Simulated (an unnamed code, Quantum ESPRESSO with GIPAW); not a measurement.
# CaClF (Rorisite): NMR parameters from first principles

Wanted: NMR shieldings and quadrupolar couplings for each site of CaClF (Rorisite).

Main program and level: Quantum ESPRESSO with GIPAW 8.0dev (patched build); DFT, PBEsol, plane-wave PAW (pslibrary 1.0.0 recipes), scalar-relativistic, GIPAW; a patched development version of the program.

### Step 1. The structure

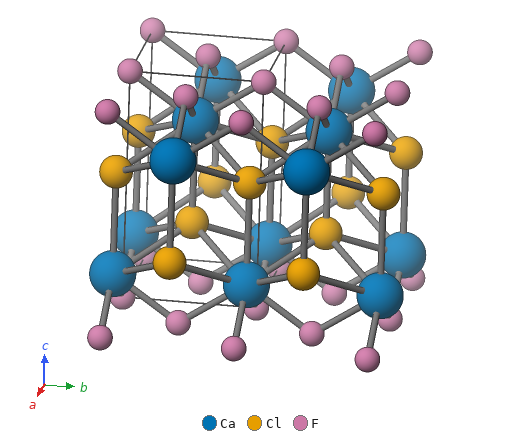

Start, viewed slightly off an axis; calcium blue, chlorine orange, fluorine pink. 2×2×1 cells are drawn. Some periodic images of atoms are drawn too.

The cell is an entry of the Crystallography Open Database; it need not be the form that is stable at ambient conditions.

This structure had its atoms relaxed beforehand (DFT, PBEsol, plane-wave PAW (pslibrary 1.0.0 recipes), Quantum ESPRESSO with GIPAW), starting from the database entry, since shieldings follow bond lengths closely.

### Step 2. The SCF step

GIPAW is a response on top of the ground state, so the wavefunctions come first. Their errors pass straight into the induced current, hence the tight threshold. No empty states are asked for: the response is solved without them. The mesh has a spacing of 0.41 Å⁻¹ at most. The PAW files were made with ld1.x from the pslibrary 1.0.0 recipes, with GIPAW reconstruction switched on (the recipe of F slightly mended, as the packaged one fails to give a sound file).

File scf.in:

```
&control
  calculation = 'scf'
  prefix = 'x'
  outdir = './tmp/'
  pseudo_dir = './'
/
&system
  ibrav = 0
  nat = 6
  ntyp = 3
  ecutwfc = 55
  ecutrho = 330
  nbnd = 24
/
&electrons
  conv_thr = 1.0d-10
  mixing_beta = 0.7
  electron_maxstep = 100
/
ATOMIC_SPECIES
  Ca 40.078 Ca.pbesol-spn-kjpaw_psl.1.0.0-gipaw.UPF
  Cl 35.450 Cl.pbesol-n-kjpaw_psl.1.0.0-gipaw.UPF
  F 18.998 F.pbesol-n-kjpaw_psl.1.0.0-gipaw.UPF
CELL_PARAMETERS angstrom
  3.89400000 0.00000000 0.00000000
  0.00000000 3.89400000 0.00000000
  0.00000000 0.00000000 6.81800000
ATOMIC_POSITIONS crystal
  Ca 0.00000000 0.50000000 0.80696221
  Ca 0.50000000 0.00000000 0.19303779
  Cl 0.00000000 0.50000000 0.35525941
  Cl 0.50000000 0.00000000 0.64474059
  F 0.50000000 0.50000000 -0.00000000
  F 0.00000000 0.00000000 0.00000000
K_POINTS automatic
  4 4 3 0 0 0
```

Command:

```console
$ mpirun -np 2 pw.x -nk 2 -in scf.in > scf.out
```

What it wrote:

```text
using ibrav=0 with symmetry is DISCOURAGED, use correct ibrav instead

     bravais-lattice index     =            0
     lattice parameter (alat)  =       7.3586  a.u.
     unit-cell volume          =     697.6627 (a.u.)^3
     number of atoms/cell      =            6
     number of atomic types    =            3
     number of electrons       =        48.00
     number of Kohn-Sham states=           24
     kinetic-energy cutoff     =      55.0000  Ry
     charge density cutoff     =     330.0000  Ry
     scf convergence threshold =      1.0E-10
     mixing beta               =       0.7000
     number of iterations used =            8  plain     mixing
     Exchange-correlation= SLA-PW-PSX-PSC
                           (   1   4  10   8   0   0   0)
[...]
Ca               10.00    40.07800     Ca( 1.00)
     Cl                7.00    35.45000     Cl( 1.00)
     F                 7.00    18.99800     F ( 1.00)

     16 Sym. Ops., with inversion, found ( 8 have fractional translation)
[...]
number of k points=    12
[...]
Dense  grid:    70651 G-vectors     FFT dimensions: (  48,  48,  75)

     Smooth grid:    38473 G-vectors     FFT dimensions: (  36,  36,  64)

     Check: negative core charge=   -0.000002

     Initial potential from superposition of free atoms

     starting charge      47.9908, renormalised to      48.0000
     Starting wfcs are   32 randomized atomic wfcs

     Self-consistent Calculation

     iteration #  1     ecut=    55.00 Ry     beta= 0.70
     Davidson diagonalization with overlap
     ethr =  1.00E-02,  avg # of iterations =  1.4

     total energy              =    -537.63241827 Ry
     estimated scf accuracy    <       0.52039385 Ry

     iteration #  2     ecut=    55.00 Ry     beta= 0.70
     Davidson diagonalization with overlap
     ethr =  1.08E-03,  avg # of iterations =  6.4

     total energy              =    -537.88532335 Ry
     estimated scf accuracy    <       0.77359251 Ry

     iteration #  3     ecut=    55.00 Ry     beta= 0.70
     Davidson diagonalization with overlap
     ethr =  1.08E-03,  avg # of iterations =  4.7

     total energy              =    -538.01140486 Ry
     estimated scf accuracy    <       0.02312505 Ry

[...]
total energy              =    -538.03802788 Ry
[...]
iteration # 25     ecut=    55.00 Ry     beta= 0.70
     Davidson diagonalization with overlap
     ethr =  3.38E-13,  avg # of iterations =  1.8

     total energy              =    -538.03802788 Ry
     estimated scf accuracy    <          1.2E-10 Ry

     iteration # 26     ecut=    55.00 Ry     beta= 0.70
     Davidson diagonalization with overlap
     ethr =  2.46E-13,  avg # of iterations =  3.0

     End of self-consistent calculation
     [one-electron energies left out]

!    total energy              =    -538.03802788 Ry
     total all-electron energy =     -4960.920191 Ry
     estimated scf accuracy    <          5.3E-11 Ry

     The total energy is the sum of the following terms:
     one-electron contribution =    -120.24600387 Ry
     hartree contribution      =      84.61437607 Ry
     xc contribution           =     -64.64126901 Ry
     ewald contribution        =    -211.27406957 Ry
     one-center paw contrib.   =    -226.49106149 Ry

     convergence has been achieved in  26 iterations
[...]
JOB DONE.
```

It converged in 26 cycles to an estimated accuracy of 5e-11 Ry, on 12 irreducible k-points.

### Step 3. GIPAW: job nmr

The job finds the current that a weak uniform field induces (applied as a long wave, q_gipaw) and the field that this current makes at each nucleus. On atoms with p or d valence electrons much of the paramagnetic part arises close to the nucleus, where the PAW partial waves rebuild the true states. pawproj makes the reconstruction use the PAW data sets' own projectors.

File nmr.in:

```
&inputgipaw
  job = 'nmr'
  prefix = 'x'
  tmp_dir = './tmp/'
  restart_mode = 'from_scratch'
  verbosity = 'low'
  q_gipaw = 0.01
  spline_ps = .true.
  conv_threshold = 1.0d-14
  use_nmr_macroscopic_shape = .false.
  pawproj(1) = .true.
  pawproj(2) = .true.
  pawproj(3) = .true.
/
```

Command:

```console
$ mpirun -np 2 gipaw.x -in nmr.in > nmr.out
```

What it wrote:

```text
[banner, memory and clock lines left out]
[a note of our patched build left out]

     Parallelizing q-star over 1 images

     IMPORTANT: XC functional enforced from input :
     Exchange-correlation= PBESOL
                           (   1   4  10   8   0   0   0)
     Any further DFT definition will be discarded
     Please, verify this is what you really want

     Check: negative core charge=   -0.000002
[...]
projs nearly linearly dependent: l=0  n1,n2= 1, 2  s=  0.99168239
[...]
alpha_pv=     75.6181 eV

     spline_ps is .false., expect some extrapolation errors

     q-space interpolation up to    66.00 Rydberg

     GIPAW job: nmr
     NMR macroscopic correction: no
[...]
Computing the magnetic susceptibility     isolve=0    ethr=  0.1000E-13
     Starting from scratch
     k-point #    1 of    12      pool #  1
[...]
End of magnetic susceptibility calculation

     f-sum rule (1st term):
           -47.5242          0.0000          0.0000
             0.0000        -47.5242          0.0000
             0.0000          0.0000        -47.5103

     f-sum rule (2nd term):
            -1.5795          0.0000          0.0000
             0.0000         -1.5795          0.0000
             0.0000          0.0000         -1.5761

     f-sum rule (should be   -49.0823):
           -49.1038          0.0000          0.0000
             0.0000        -49.1038          0.0000
             0.0000          0.0000        -49.0864

[... susceptibilities left out ...]
     Contributions to the NMR chemical shifts: -------------------------------

     Macroscopic shape contribution in ppm:                    0.00
             0.0000          0.0000          0.0000
             0.0000          0.0000          0.0000
             0.0000          0.0000          0.0000

     Core contribution in ppm:

     Atom  1  Ca  pos: (  0.000000  0.500000  1.412909)  core sigma:        1264.01
     Atom  2  Ca  pos: (  0.500000  0.000000  0.337990)  core sigma:        1264.01
     Atom  3  Cl  pos: (  0.000000  0.500000  0.622023)  core sigma:        1049.87
     Atom  4  Cl  pos: (  0.500000  0.000000  1.128876)  core sigma:        1049.87
     Atom  5  F   pos: (  0.500000  0.500000  0.000000)  core sigma:         305.83
     Atom  6  F   pos: (  0.000000  0.000000  0.000000)  core sigma:         305.83

     Bare contribution in ppm:

     Atom  1  Ca  pos: (  0.000000  0.500000  1.412909)  bare sigma:         102.14
[...]
Atom  2  Ca  pos: (  0.500000  0.000000  0.337990)  bare sigma:         102.14
[...]
Atom  3  Cl  pos: (  0.000000  0.500000  0.622023)  bare sigma:          62.77
[...]
Atom  4  Cl  pos: (  0.500000  0.000000  1.128876)  bare sigma:          62.77
[...]
Atom  5  F   pos: (  0.500000  0.500000  0.000000)  bare sigma:          64.91
[...]
Atom  6  F   pos: (  0.000000  0.000000  0.000000)  bare sigma:          64.91
[...]
Diamagnetic contribution in ppm:

     Atom  1  Ca  pos: (  0.000000  0.500000  1.412909)  dia sigma:          -3.48
[...]
Atom  2  Ca  pos: (  0.500000  0.000000  0.337990)  dia sigma:          -3.48
[...]
Atom  3  Cl  pos: (  0.000000  0.500000  0.622023)  dia sigma:          -7.96
[...]
Atom  4  Cl  pos: (  0.500000  0.000000  1.128876)  dia sigma:          -7.96
[...]
Atom  5  F   pos: (  0.500000  0.500000  0.000000)  dia sigma:          43.17
[...]
Atom  6  F   pos: (  0.000000  0.000000  0.000000)  dia sigma:          43.17
[...]
Paramagnetic contribution in ppm:

     Atom  1  Ca  pos: (  0.000000  0.500000  1.412909)  para sigma:        -515.45
[...]
Atom  2  Ca  pos: (  0.500000  0.000000  0.337990)  para sigma:        -515.45
[...]
Atom  3  Cl  pos: (  0.000000  0.500000  0.622023)  para sigma:        -510.33
[...]
Atom  4  Cl  pos: (  0.500000  0.000000  1.128876)  para sigma:        -510.33
[...]
Atom  5  F   pos: (  0.500000  0.500000  0.000000)  para sigma:          68.66
[...]
Atom  6  F   pos: (  0.000000  0.000000  0.000000)  para sigma:          68.66
[...]
Paramagnetic US occ-occ contribution in ppm:

     Atom  1  Ca  pos: (  0.000000  0.500000  1.412909)  para_oo sigma:          -1.61
[...]
Atom  2  Ca  pos: (  0.500000  0.000000  0.337990)  para_oo sigma:          -1.61
[...]
Atom  3  Cl  pos: (  0.000000  0.500000  0.622023)  para_oo sigma:           0.47
[...]
Atom  4  Cl  pos: (  0.500000  0.000000  1.128876)  para_oo sigma:           0.47
[...]
Atom  5  F   pos: (  0.500000  0.500000  0.000000)  para_oo sigma:           1.22
[...]
Atom  6  F   pos: (  0.000000  0.000000  0.000000)  para_oo sigma:           1.22
[...]
Paramagnetic US L_R Q_R contribution in ppm:

     Atom  1  Ca  pos: (  0.000000  0.500000  1.412909)  para_lq sigma:         271.37
[...]
Atom  2  Ca  pos: (  0.500000  0.000000  0.337990)  para_lq sigma:         271.37
[...]
Atom  3  Cl  pos: (  0.000000  0.500000  0.622023)  para_lq sigma:         151.20
[...]
Atom  4  Cl  pos: (  0.500000  0.000000  1.128876)  para_lq sigma:         151.20
[...]
Atom  5  F   pos: (  0.500000  0.500000  0.000000)  para_lq sigma:        -314.09
[...]
Atom  6  F   pos: (  0.000000  0.000000  0.000000)  para_lq sigma:        -314.09
[...]
Total NMR chemical shifts in ppm: ---------------------------------------
     (adopting the Simpson convention for anisotropy and asymmetry)-----------

     Atom  1  Ca  pos: (  0.000000  0.500000  1.412909)  Total sigma:        1116.99
          1125.4565          0.0000         -0.0000
            -0.0000       1125.4565          0.0000
            -0.0000          0.0000       1100.0619

     Ca      1    anisotropy:    -25.39    eta:    0.0000
[...]
Atom  2  Ca  pos: (  0.500000  0.000000  0.337990)  Total sigma:        1116.99
[... its tensor is left out ...]
     Atom  3  Cl  pos: (  0.000000  0.500000  0.622023)  Total sigma:         746.02
           749.2095         -0.0000          0.0000
            -0.0000        749.2095          0.0000
             0.0000          0.0000        739.6476

     Cl      3    anisotropy:     -9.56    eta:    0.0000
[...]
Atom  4  Cl  pos: (  0.500000  0.000000  1.128876)  Total sigma:         746.02
[... its tensor is left out ...]
     Atom  5  F   pos: (  0.500000  0.500000  0.000000)  Total sigma:         169.69
           156.0629         -0.0000          0.0000
             0.0000        156.0629         -0.0000
             0.0000         -0.0000        196.9566

     F       5    anisotropy:     40.89    eta:    0.0000
[...]
Atom  6  F   pos: (  0.000000  0.000000  0.000000)  Total sigma:         169.69
[... its tensor is left out ...]
```

The f-sum rule is met to 0.022 of 49.1 (0.04 %). Converged shieldings require that this miss be small, but a small miss does not prove them.

From the symmetric part of each tensor, with principal values σ11 ≤ σ22 ≤ σ33: σ_iso is their mean, the span is σ33 − σ11 and the skew 3(σ_iso − σ22)/span. (gipaw.x prints an anisotropy in another convention.)

| site | atom no. | atoms in cell | σ_iso (ppm) | span (ppm) | skew |
| --- | --- | --- | --- | --- | --- |
| Ca | 1 | 2 | 1117 | 25 | -1.00 |
| Cl | 3 | 2 | 746.0 | 9.6 | -1.00 |
| F | 5 | 2 | 169.7 | 40.9 | 1.00 |

The macroscopic shape term is switched off. For a spherical sample the valence susceptibility of this run would add about 10 ppm to every site, a rough estimate, since the susceptibility converges slowly and lacks part of the PAW terms. Differences within the crystal don't depend on it, but shieldings of different compounds can't be compared to better than a few ppm without it.

An axis of order three or more runs through Ca, Cl and F, so two principal values coincide and the skew is ±1. In this run the largest span is that of F (site symmetry -4m2), with principal values 156.1, 156.1 and 197.0 ppm.

### Step 4. Quadrupolar couplings

43Ca and 35Cl have a quadrupole moment, which couples to the field gradient and broadens the lines. The gradient is a property of the ground-state density and needs no response; it is taken from a second code that counts the whole PAW charge. C_Q = eQV_zz/h, with Q = -0.0408 barn for 43Ca, -0.08112 barn for 35Cl.

This step: DFT, PBEsol, plane-wave PAW, default files (PAW set soft_2), scalar-relativistic, field gradients (unnamed code), on the same atoms.

File input.yaml:

```yaml
crystal:
  lattice:
    - [3.894, 0.0, 0.0]
    - [0.0, 3.894, 0.0]
    - [0.0, 0.0, 6.818]
  atoms:
    - { symbol: Ca, position: [0.0, 0.5, 0.8069622133] }
    - { symbol: Ca, position: [0.5, 0.0, 0.1930377867] }
    - { symbol: Cl, position: [0.0, 0.5, 0.3552594085] }
    - { symbol: Cl, position: [0.5, 0.0, 0.6447405915] }
    - { symbol: F, position: [0.5, 0.5, 0.0] }
    - { symbol: F, position: [0.0, 0.0, 0.0] }
kpoints:
  mp_grid: { grid: [5, 5, 3] }
scf:
  occupations: { method: fixed }
hamiltonian:
  xc: pbesol
output:
  forces: false
  stress: false
  efg: { quadrupole_moments_barn: { Ca: -0.0408, Cl: -0.08112 } }
  write_density: true
  write_potential: true
  elf: true
  volumetric_format: npy
```

Command:

```console
$ dft run input.yaml --threads 2 --pin off --max-ram 4096MiB --backend cpu --events-out ev --progress --plain --runs-dir out
```

What it wrote:

```text
[... set-up, SCF cycles and energies left out ...]
--- PAW observables at the nuclei: V_zz in 10²¹ V/m², potentials from the cell's mean, atoms counted from 1 ---
  atom   1  Ca V_zz =    +0.664301   η = 0.0000   by run symmetry: allowed   C_q = -0.6554 MHz
  atom   2  Ca V_zz =    +0.664301   η = 0.0000   by run symmetry: allowed   C_q = -0.6554 MHz
  atom   3  Cl V_zz =    -1.949450   η = 0.0000   by run symmetry: allowed   C_q = +3.8238 MHz
  atom   4  Cl V_zz =    -1.949450   η = 0.0000   by run symmetry: allowed   C_q = +3.8238 MHz
  atom   5  F  V_zz =    +0.454025   η = 0.0000   by run symmetry: allowed
  atom   6  F  V_zz =    +0.454025   η = 0.0000   by run symmetry: allowed
--- Band table (eV; the first three rows and the last of 12) ---
  k-point 0: bands = ["-33.1415", "-33.1156", "-17.0163", "-16.1991", "-14.2314", "-14.2314", "-14.1889", "-14.1679", "-14.1679", "-13.8323", "-8.3166", "-7.7130", "1.0962", "1.0962", "1.1205", "1.7136", "2.6067", "2.6067", "3.0183", "3.6001", "3.6001", "4.6222", "4.6632", "4.6632", "10.2286", "10.8040", "11.1203", "11.5975", "11.8583", "12.0415"]
  k-point 1: bands = ["-33.1412", "-33.1159", "-17.0164", "-16.1990", "-14.2303", "-14.2303", "-14.2074", "-14.1691", "-14.1691", "-13.8116", "-8.3402", "-7.6833", "1.0116", "1.0952", "1.0952", "1.7107", "2.5731", "2.5731", "3.3589", "3.6672", "3.6672", "4.2075", "4.6400", "4.6400", "10.5403", "11.4063", "11.5027", "11.6330", "11.6624", "12.1110"]
  k-point 2: bands = ["-33.1361", "-33.1152", "-16.9860", "-16.3504", "-14.2212", "-14.2192", "-14.1920", "-14.1698", "-14.1394", "-13.7949", "-8.2175", "-7.7089", "1.0987", "1.2087", "1.2114", "1.6720", "2.3597", "2.4161", "3.1890", "3.3386", "3.6794", "4.2490", "4.5371", "4.6225", "10.8572", "11.3063", "11.5279", "11.6838", "11.8431", "12.0740"]
  k-point 11: bands = ["-33.1148", "-33.1124", "-16.8819", "-16.8140", "-14.2766", "-14.2491", "-14.2398", "-14.2206", "-13.7687", "-13.7358", "-7.8613", "-7.7965", "0.6788", "0.8375", "1.6442", "1.6783", "2.5635", "2.6419", "2.6677", "2.7746", "3.6603", "3.9835", "4.0296", "4.2412", "11.8530", "11.9295", "12.1990", "12.3467", "12.5402", "12.6798"]

[the lines on potentials at the nuclei are left out]
```

The job ended after 1.6 s (2 threads; peak memory 0.37 GiB; 2.8 s of CPU time).

gipaw.x (job efg) gives them too; on PAW files it lacks the augmentation charge of neighbouring atoms. V_zz in 10²¹ V/m²:

```csv
site,unnamed code,gipaw.x,"η_Q, first","η_Q, second"
Ca,0.664,0.591,0.00,0.00
Cl,-1.949,-1.690,0.00,0.00
F,0.454,-0.002,0.00,0.00
```

Among gradients over 0.05 the ratio is farthest from one on F, even in sign; the first column is used below.

Among nuclei of half-integer spin the second-order effect is largest for 35Cl on Cl (spin 3/2, C_Q 3.82 MHz): at 9.4 T it moves the centre of gravity of the MAS line by -237 ppm from δ_iso, and by a quarter of that at twice the field, by δ_Q = −(3/40)(C_Q/ν0)²(1 + η²/3)[I(I+1) − 3/4]/[I²(2I−1)²] × 10⁶ ppm with ν0 = 39.3 MHz.

### Step 5. NMR parameters by site

A shielding is counted from the bare nucleus and a shift from a reference compound, with the opposite sign. A fitted line does better than one reference, as its slope takes up part of the functional's error.

Shifts follow from reference lines fitted to measured solids with this functional and these files. 19F bound to cations with low empty d or f shells (Ca, Sc, Ti, La and kin; for O also their heavier kin), which semilocal functionals deshield too much: δ = (44.2 − σ) / 1.409, zero at CFCl3, fitted to 5 measured values, from CaF2, LaF3 and ScF3, with a scatter of 5.3 ppm r.m.s., on σ without the shape term; 43Ca: δ = (1116 − σ) / 1.218, zero at aqueous Ca2+, fitted to 5 measured values, from CaCl2, CaCrO4, Ca(OH)2, CaSO4·2H2O and CaO, with a scatter of 6.0 ppm r.m.s., with σ taken with the shape term of a sphere (10.1 ppm here). Kinds of site that fitted badly were split off after the misses were seen, so the scatter is that of the points kept.

Covalently bonded atoms count as neighbours within 1.18 times the sum of their radii. Otherwise a cation's neighbours lie within 1.2 times its shortest bond (1.3 for large cations, each anion's radius taken off where they differ), and an anion's are the cations that count it.

| site | atom no. | atoms in cell | surroundings | bonds (Å) | δ_iso (ppm) | C_Q (MHz) | η_Q |
| --- | --- | --- | --- | --- | --- | --- | --- |
| Ca | 1 | 2 | CaF4Cl5 | 2.35 to 3.08 | -9 | -0.66 | 0.00 |
| Cl | 3 | 2 | bound to Ca5 | 2.97 to 3.08 | - | 3.82 | 0.00 |
| F | 5 | 2 | bound to Ca4 | 2.350 | -89.0 | - | - |

(Continued in part 2 of 2.)

[Banner, clock, file and message-heading lines were taken out of the pw.x and gipaw.x logs.]

[Logs are printed without paths, hosts, clocks, repeated set-up lines and the standing remarks that a program may print on its own settings, such as how far it seeks lower states.]

[Hosts, paths, dates, database ids (printed as entryN), source tags and the programs' standing remarks are cut or masked in the printed files.]

[Where no reference line passes its bar on scatter, no shift is given, so a measured shift of this compound may stand uncompared.]
